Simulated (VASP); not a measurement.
**C: density, localisation and related maps**

```
C
1.0
     2.52210    0.00000    0.00000
    -1.26105    2.18420    0.00000
     0.00000    0.00000    4.11860
C
4
Cartesian
  1.2611 0.7281 3.8612
  0.0000 1.4561 1.8019
  1.2611 0.7281 2.3167
  0.0000 1.4561 0.2574
```

Space group P6₃/mmc; computed pressure about −3 GPa in this cell.

Level of theory: VASP Kohn-Sham DFT of a periodic cell, revPBE with D3(BJ), VASP PAW PBE potentials, recommended (VASP).

The density is the valence pseudo-density of a PAW calculation; it isn't the true density close to the nuclei.

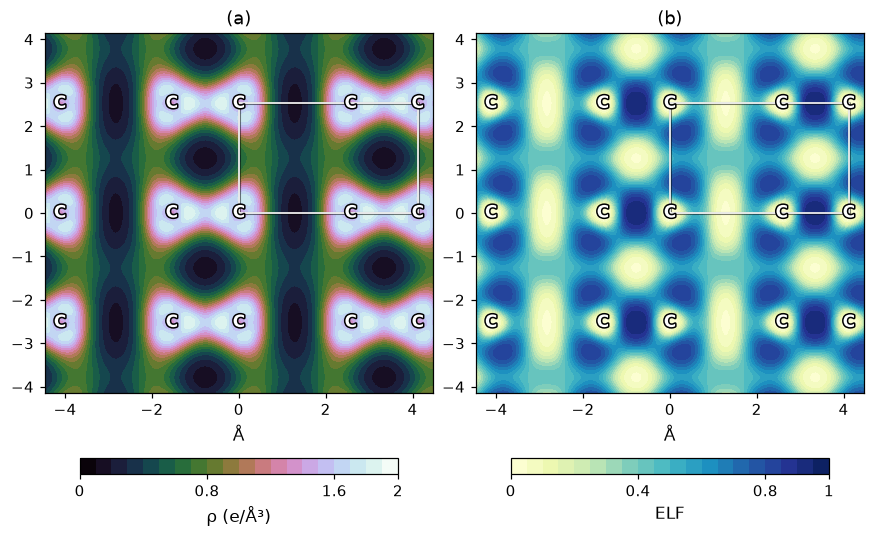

Figure 1. (a) valence electron density; (b) electron localisation function on the (11̄0) plane of the conventional cell.

Q: What do the fields say about this system?

A: The section cuts through C sites.
Atoms just off the plane (C, 0.7 Å away) can leave unmarked features too.
C–C (1.54 Å): ρ is about 1.6 e/Å³ halfway; the ELF peaks at about 0.95 between the atoms (a shared electron pair).
Between the atoms the lowest density in this plane is 0.14 e/Å³.

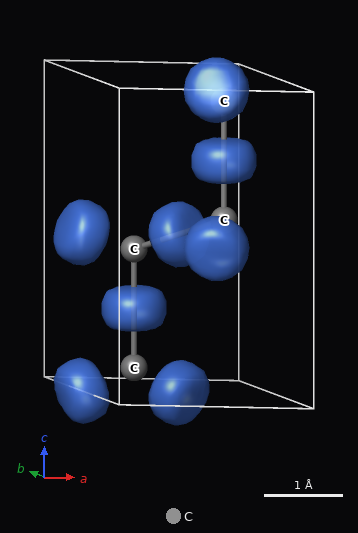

Figure 2. Isosurface of the electron localisation function at 0.8 (blue), seen slightly off an axis. Only the valence region is drawn (cores and ρ < 0.01 e/Å³ removed). Sticks mark near contacts.

Q: Identify the bonds, lone pairs and shells in this picture.

A: At this value the surface marks out eight regions between bonded C–C atoms (shared pairs), counted in one cell of 4 atoms. Regions shared between cells count once.

Q: Does the calculation give a band gap?

A: It is gapped, with a Kohn–Sham gap of 3.4 eV on the k-point mesh, an upper bound to the gap of this method.

Run time: the revPBE+D3(BJ) single point behind this (4 atoms in its input) took 12 s on one MPI rank of AMD EPYC 9R45 (Zen 5). The command was `mpirun -np 1 vasp_std > vasp.out`. The host was shared, so the time is rough.
